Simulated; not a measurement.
Single-point calculation, with input and output: BN

BN (8 atoms in the cell), computed with DFT r2SCAN, scalar-relativistic, plane waves, PAW, no spin polarisation.

The structure derives from a Materials Project entry. It belongs to a series of runs on one base structure; here: mode 4 (349.8 1/cm) frozen in, largest displacement +0.090 A. Figures and captions count atoms from 1; the log counts them from 0 in places.

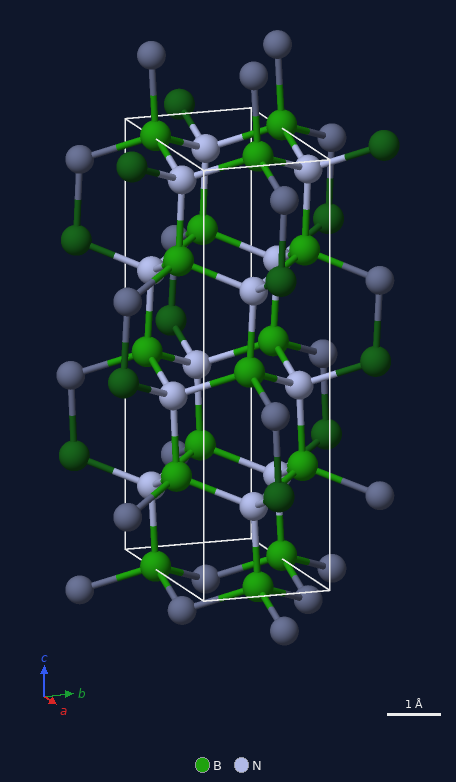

**Figure 1.** The input geometry (ball-and-stick view of the cell 2 times as large as that of the calculation, set on its symmetry axes, seen slightly off an axis; neighbours outside the cell are drawn fainter). An atom can appear more than once, as a periodic image. Near neighbours in the periodic cell (some may lie outside the picture): B has 4 N at 1.54 to 1.58 Å; N has 4 B at 1.54 to 1.58 Å.

**Input**
```yaml
crystal:
  lattice:
    - [2.5439665234, 0.0, 0.0]
    - [-1.2719832617, 2.2031396356, 0.0]
    - [0.0, 0.0, 8.4154898692]
  atoms:
    - { symbol: B, position: [0.7000661525, 0.3333333333, 0.4998997955] }
    - { symbol: B, position: [0.6332671809, 0.3333333333, 0.9998997955] }
    - { symbol: B, position: [0.3252206053, 0.6666666667, 0.2498997955] }
    - { symbol: B, position: [0.3414460614, 0.6666666667, 0.7498997955] }
    - { symbol: "N", position: [0.6666666667, 0.3333333333, 0.3126002045] }
    - { symbol: "N", position: [0.6666666667, 0.3333333333, 0.8126002045] }
    - { symbol: "N", position: [0.2979555093, 0.6666666667, 0.0626002045] }
    - { symbol: "N", position: [0.3687111574, 0.6666666667, 0.5626002045] }
basis:
  ecutwfc: 500
kpoints:
  mp_grid: { grid: [12, 12, 4] }
hamiltonian:
  xc: r2scan
scf:
  occupations: { method: gaussian, width: 0.05 }
output:
  forces: true
  stress: true
  eigenvalues: true
  write_density: true
  write_potential: true
  elf: true
  volumetric_format: npy
```

Machine: 2 threads of Intel Xeon (Granite Rapids), 32 GiB of memory available, shared host.

Launch command:
```bash
dft run input.yaml --threads 2 --pin off --max-ram 5120MiB --backend cpu --events-out ev --progress --plain --runs-dir out
```

**Log**
```
Engine: dft, x86_64-unknown-linux-gnu
Pseudopotentials: kind: paw
Pseudopotential: B, paw, valence charge 3, recommended cutoff 500 eV (meta_gga), B.paw
Pseudopotential: N, paw, valence charge 5, recommended cutoff 500 eV (meta_gga), N.paw
Functional definition: r2SCAN
  parameter k0 = 0.174
  parameter k1 = 0.065
  parameter a1 = 4.9479
  exchange = r2scan_x(k0 = k0, k1 = k1, a1 = a1)
  correlation = r2scan_c
Crystal: 8 atoms, lattice volume = 47.166 Å³
Basis set: ecut = 500 eV, 1195 PW (Γ), exchange–correlation on 80×80×256 points (64 copies of the dense FFT grid, shifted against one another)
Bands: 24, of which v1, the nominal top of the filled ones, is band 16 counted from 1 (15 counted from 0)
Symmetry: 2 space group operations
Space group: Cc (ITA 9), of the structure as read, at distance tolerance 3.6e-5 Å
k-points: 164 of 576 (time reversal used)
Non-local potential: B, projectors of the file, l = 0: 2, l = 1: 2, l = 2: 1
Non-local potential: N, projectors of the file, l = 0: 2, l = 1: 2, l = 2: 1
PAW form: soft (Blöchl's): semilocal exchange-correlation on the pseudo side does not see the compensation charge
PAW frozen core: B, regenerated for the run's functional (the file was generated under x = pbe(κ = 0.804, μ = 0.2195149727645171), c = pbe(β = 0.06672455060314922))
PAW frozen core: N, regenerated for the run's functional (the file was generated under x = pbe(κ = 0.804, μ = 0.2195149727645171), c = pbe(β = 0.06672455060314922))
PAW one-centre angular grid: B, 302 points (default); XC on 160 Gauss nodes
PAW one-centre angular grid: N, 302 points (default); XC on 160 Gauss nodes
Initial density: superposition of atomic densities (neutral atoms: chi_scale 0, normalization atom), corrected by the library's trained network
Initial wavefunctions: pseudopotential atomic-orbital guess
Functional: x = r2scan, c = r2scan; τ floored in thin density (d = 2e-4 eV/Å³)
SCF iter   1: F=—  HF=-2175.405348 eV  |F-HF|=—  |Δ(HF+E_count)|=         —  Δρ=1.02e-2  dr2=3.22e-2  dr2_τ=1.29e0  ethr=1.77e-3  ⟨swp⟩=5.9  Hψ=20060  notcnv=0  defer=63
preconditioner: auto → none  [insulator: Δε(μ)=5.719 eV  Ē_g=18.787 eV  σ=0.050 eV  W_gap=1.00  n_scr=6 (ndim 8)  ℏωp=30.6 eV  f_vac=0.000  D(μ)=0.00/eV (n_scr^D=0)  ε∞_Penn≈3.7]
SCF iter   2: F=—  HF=-2175.783351 eV  |F-HF|=—  |Δ(HF+E_count)|=   3.78e-1  Δρ=6.47e-3  dr2=7.98e-3  dr2_τ=4.77e-4  ethr=1.01e-4  ⟨swp⟩=2.9  Hψ=9178  notcnv=0  defer=561
SCF iter   3: F=—  HF=-2175.784063 eV  |F-HF|=—  |Δ(HF+E_count)|=   7.13e-4  Δρ=4.31e-4  dr2=5.05e-5  dr2_τ=7.71e-5  ethr=2.49e-5  ⟨swp⟩=2.9  Hψ=6412  notcnv=0  defer=561
SCF iter   4: F=—  HF=-2175.784102 eV  |F-HF|=—  |Δ(HF+E_count)|=   3.88e-5  Δρ=1.35e-4  dr2=5.33e-6  dr2_τ=6.53e-7  ethr=1.58e-7  ⟨swp⟩=2.0  Hψ=5850  notcnv=0  defer=561
SCF iter   5: F=—  HF=-2175.784104 eV  |F-HF|=—  |Δ(HF+E_count)|=   1.84e-6  Δρ=9.18e-5  dr2=4.22e-6  dr2_τ=5.14e-7  ethr=1.67e-8  ⟨swp⟩=2.0  Hψ=5998  notcnv=0  defer=561
SCF iter   6: F=-2175.784103 eV  HF=-2175.784103 eV  |F-HF|=4.16e-9  |Δ(HF+E_count)|=   1.21e-6  Δρ=1.46e-5  dr2=4.00e-8  dr2_τ=3.65e-9  ethr=3.13e-10  ⟨swp⟩=12.8  Hψ=29283  notcnv=0
SCF 1 converged in 6 iterations: F = -2175.784103 eV  dr2 = 4.00e-8
  greatest PAW one-centre occupation: 0.797 electrons in one spin orbital (limit 2), on the N atom at site 7 (counted from 0), in its partial waves of l = 0
```

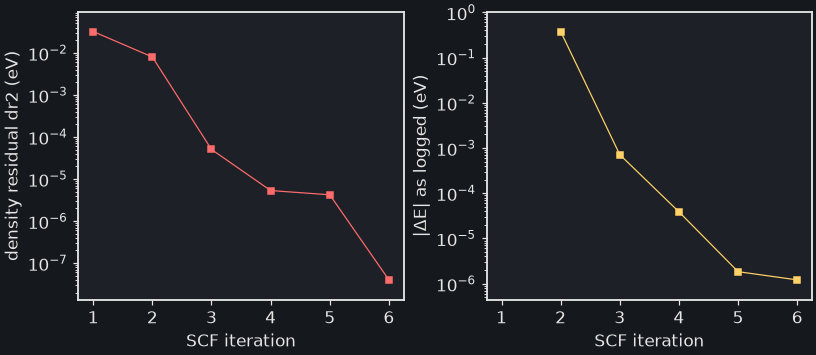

**Figure 2.** Convergence of the self-consistent field: density residual dr2 and size of the energy change against the SCF iteration. The residual falls at every step.

```
SCF converged after 6 iterations
Free energy (F): -2175.784103 eV
Harris-Foulkes:  -2175.784103 eV  (|F-HF|=4.16e-9)
Internal energy: -2175.784103 eV  (E = F + TS)
E sigma→0 (E₀):  -2175.784103 eV
Fermi energy:    14.074759 eV
--- Per-component energies (eV) ---
  E_band       = 88.630721
  E_kinetic    = 744.335802
  E_local      = -703.564399  (includes V_loc(G=0)·N_el)
  E_nonlocal   = 223.564636
  E_hartree    = 200.061976
  E_xc         = -369.390562
  E_vxc        = -511.263286  (∫ρ·V_xc dr)
  E_paw        = -837.871352  (= ΣΔE_a)
  E_vpaw       = -92.567307  (= ΣTr[D̂ρ^β])
  E_aug_tail   = 0.000076  (compensation charges beyond the density's cutoff)
  E_vtau       = 27.999824  (kinetic-family band-sum trace: ∫τ·v_τ [+ j·A + Jᵃ·Aᵃ] dr)
  E_ewald      = -1432.728254
  E_core_change = -0.192027  (= ΣΔE_core)
  E_smearing   = -0.000000  (= −TS)
  E_closure    = -0.000000  (closes the sum)
  Σ components = -2175.784103   (vs F -2175.784103, Δ=0.00e0)
--- Forces (eV/Å), atoms counted from 1 ---
  atom   1  B     -0.41191781    -0.01042772     0.00502824
  atom   2  B      0.41191781    -0.01042772     0.00502824
  atom   3  B      0.09995898     0.02178887    -0.01092164
  atom   4  B     -0.09995898     0.02178887    -0.01092164
  atom   5  N      0.00019770    -0.03207096     0.01312831
  atom   6  N     -0.00019770    -0.03207096     0.01312831
  atom   7  N      0.56826716     0.02070704    -0.00727186
  atom   8  N     -0.56826716     0.02070704    -0.00727186
  max |Σ_I F_I| component: 7.39e-5 eV/Å
--- Stress (GPa, compression-positive) ---
       -0.383689       0.000000       0.000000
        0.000000       0.186977      -0.192433
        0.000000      -0.192431       0.374123
  P = ⅓ Tr σ = 0.0591 GPa (0.591 kbar)
--- Band table (eV; the first three rows and the last of 164) ---
  k-point 0: bands = ["-10.2888", "-8.7837", "-8.7809", "-6.0492", "-0.1183", "5.2446", "5.2496", "8.9822", "8.9906", "9.9669", "9.9805", "9.9818", "9.9906", "10.9699", "11.1901", "11.2069", "20.2416", "20.3064", "20.5154", "21.3639", "21.4443", "21.5340", "21.8060", "21.9167"]
  k-point 1: bands = ["-10.1916", "-9.4275", "-7.9980", "-6.3840", "0.3907", "3.3548", "7.1911", "9.0445", "9.0524", "9.5967", "9.6013", "10.3011", "10.4035", "10.5049", "11.0941", "11.1082", "20.3503", "20.4174", "20.7729", "21.1563", "21.2772", "21.4187", "21.5176", "21.5217"]
  k-point 2: bands = ["-9.9022", "-9.9022", "-7.1438", "-7.1438", "1.6662", "1.6662", "8.9938", "8.9938", "9.1715", "9.1715", "9.3772", "9.3772", "10.7055", "10.7055", "10.9094", "10.9094", "20.6153", "20.6153", "20.8197", "20.8197", "21.2307", "21.2307", "21.4923", "21.4923"]
  k-point 163: bands = ["-6.2371", "-6.2371", "-4.6328", "-4.6328", "2.0505", "2.0505", "2.7703", "2.7703", "4.4048", "4.4048", "5.3437", "5.3437", "6.3347", "6.3347", "8.1768", "8.1768", "19.3289", "19.3289", "21.3604", "21.3604", "23.7275", "23.7275", "24.2116", "24.2116"]
```

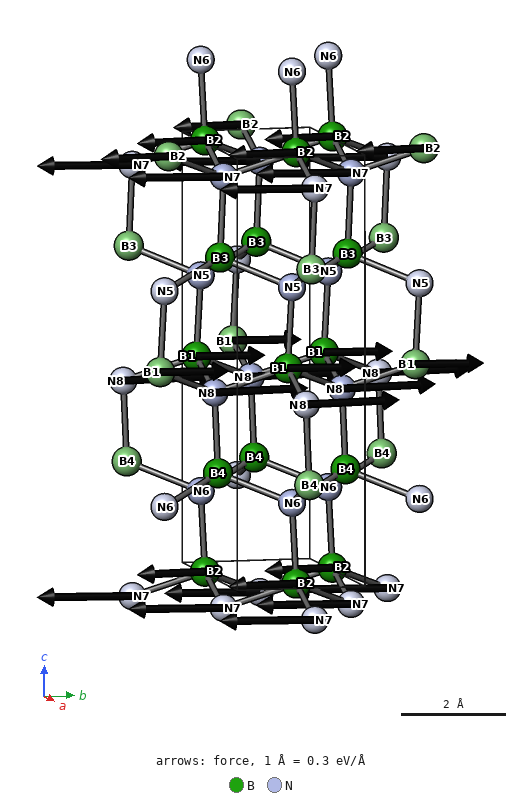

**Figure 3.** Forces on the atoms as black arrows (ball-and-stick view of the cell 2 times as large as that of the calculation, set on its symmetry axes, seen slightly off an axis; neighbours outside the cell are drawn fainter; atoms are numbered from 1 in the order of the input); the smallest are left out. The largest act on N7, N8 (0.57 eV/Å); B1, B2 (0.41 eV/Å). The geometry is not a stationary point of this energy.

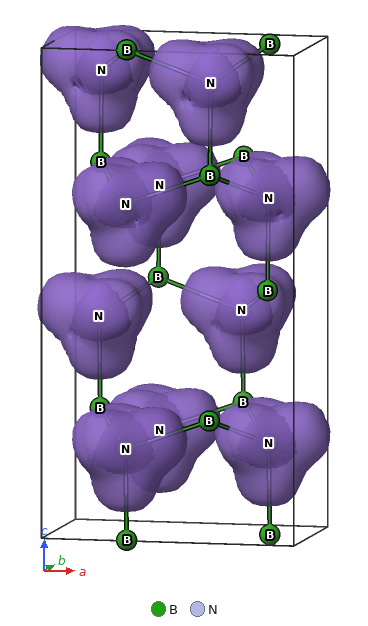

**Figure 4.** Isosurface of the electron localisation function at 0.7 (purple), seen slightly off an axis. Only the valence region is drawn (cores and ρ < 0.01 e/Å³ removed). Sticks mark near contacts. The outline is the cell set on symmetry axes. Values along the shortest contacts: B–N (1.54 Å): the ELF peaks at about 0.95 between the atoms, which marks a polar covalent bond. The fields are those of the smooth PAW valence density.

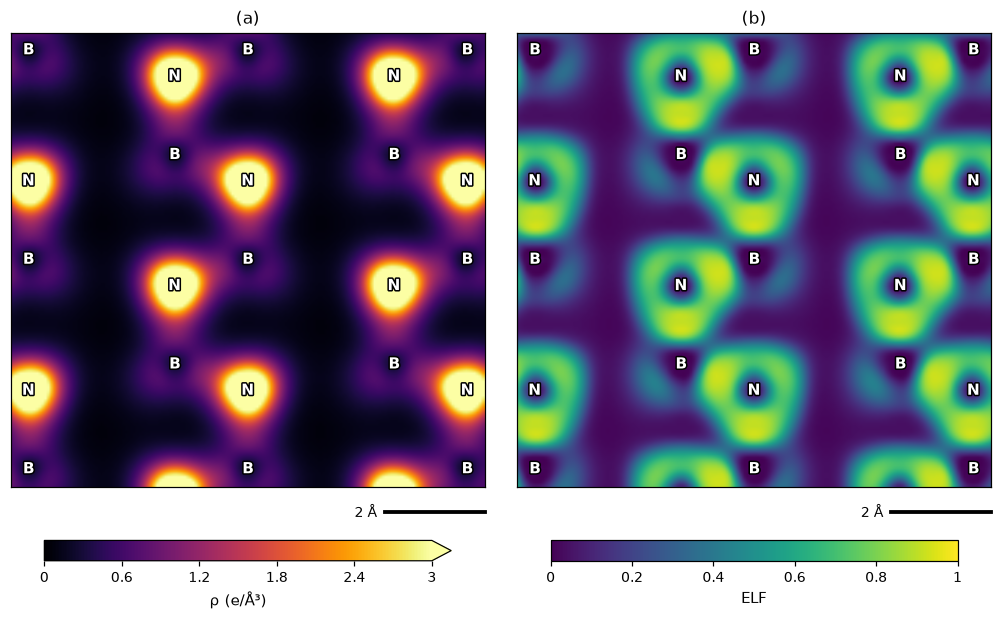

**Figure 5.** (a) valence charge density (pseudo); (b) electron localisation function on the (010) plane of the conventional cell. Atoms in the plane: B and N. Away from the nuclei the density in this plane falls to 0.07 e/Å³ at its lowest.

**Results in brief**

```tsv
quantity	value
outcome	converged
space group (tolerance 0.01 Å)	Cc (9)
electrons treated	32
free energy	−2175.7841 eV
Fermi energy	14.075 eV
gap on the k-point mesh	5.74 eV
pressure	0.06 GPa
largest force (length of the vector)	0.569 eV/Å
wall time	12 s (CPU time 24 s)
peak memory	0.62 GiB
```
